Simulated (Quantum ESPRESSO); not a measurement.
## CdS (Hawleyite): vibrational entropy S against temperature, fitted and tested on a withheld row

System: CdS (Hawleyite), 1 Cd and 1 S in the cell, space group F-43m. Cell as run: a = 4.074, b = 4.074, c = 4.074 Å, angles 60.0, 60.0, 60.0°, 2 atoms. From the study “CdS (Hawleyite): from the cell to the phonon bands”.

Method: DFT LDA, scalar-relativistic, plane waves, GBRV ultrasoft pseudopotentials (Quantum ESPRESSO 7.5). Settings shared by all rows: cutoff 40 Ry, 8×8×8 k-mesh, fixed occupations, 4×4×4 q-mesh, acoustic sum rule “simple”, DOS mesh 14×14×14. These are harmonic frequencies at zero temperature: anharmonic shifts and linewidths and thermal expansion are left out.

Harmonic thermodynamic functions per atom, summed over the density of states scaled to three modes an atom; melting is ignored.

The table, with one value held back:

```csv
temperature (K),vibrational entropy S (J/mol-atom/K)
0,0.00
50,6.36
100,14.27
200,26.80
300,35.76
400,42.50
500,47.86
600,52.30
700,?
800,59.36
900,62.26
1000,64.87
```

**Question.** What vibrational entropy S should the row at temperature = 700 K hold? Fit a suitable law to the other rows.

**Law.** At high temperature the harmonic entropy is S = 3R [ln(T/θ₀) + 1] + b/T², with kθ₀ the geometric mean of ħω, so S − 3R ln T is a straight line in 1/T² (3R = 24.943 J/(mol K), T in K). Only rows from 300 K up are used. In symbols, S − 3R ln T = c0 + c1 (10⁴/T²), with vibrational entropy S in J/mol-atom/K.

**Fit.** Least squares on 7 rows: the means are 0.0399084 for 10⁴/T² and -107.157 for S − 3R ln T; the sums about the means are Sxx = 0.00797109 and Sxy = 0.0726436. So c1 = Sxy/Sxx = 9.1134 and c0 = -107.157 − c1 × 0.0399084 = -107.521.

```csv
temperature (K),10⁴/T²,S − 3R ln T,computed,fit,computed − fit
300,0.11111,-106.5117,35.76,35.763,-0.003
400,0.0625,-106.9475,42.50,42.496,0.004
500,0.04,-107.1535,47.86,47.857,0.003
600,0.027778,-107.2612,52.30,52.293,0.007
800,0.015625,-107.3769,59.36,59.358,0.002
900,0.012346,-107.4149,62.26,62.266,-0.006
1000,0.01,-107.4329,64.87,64.873,-0.003
```

The intercept is 3R (1 − ln θ₀), so θ₀ = exp(1 − c0/3R) = 202 K, or 141 cm⁻¹.

**Prediction.** At temperature = 700 K, 10⁴/T² = 0.020408, the fit gives S − 3R ln T = -107.3350, so the law predicts 56.071 J/mol-atom/K. The computed value is 56.07 J/mol-atom/K, within one unit of its last digit of the prediction. The row lies between fitted rows, so this is an interpolation.

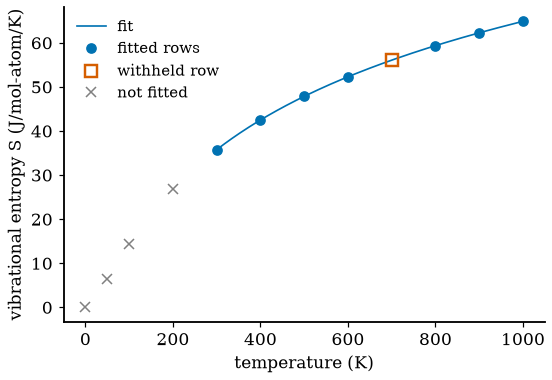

The rows, the fitted law and the withheld row.

Wall times in the study that this comes from, which may hold more runs than are used here (LDA, CdS, 2 atoms, k-mesh 8×8×8, cutoff 40 Ry), on shared hosts:

| program | run | q-mesh | hardware | wall time |
| --- | --- | --- | --- | --- |
| Quantum ESPRESSO's pw.x | SCF | – | 4 MPI ranks of Arm Neoverse V1 | 5.2 s |
| Quantum ESPRESSO's ph.x | phonons by linear response | 4×4×4 | 4 MPI ranks of Arm Neoverse V1 | 31 min |
| Quantum ESPRESSO's matdyn.x | phonon density of states | 4×4×4 | 1 thread of Arm Neoverse V1 | 2.4 s |

Each time is that of one step. Some steps read the files of earlier runs, which need not all be listed here.

[Host names and launcher messages were left out of these logs when they were recorded.]

[Logs are printed without paths, hosts, clocks, repeated set-up lines and the standing remarks that a program may print on its own settings, such as how far it seeks lower states.]

[Hosts, paths, dates, database ids (printed as entryN), source tags and the programs' standing remarks are cut or masked in the printed files.]
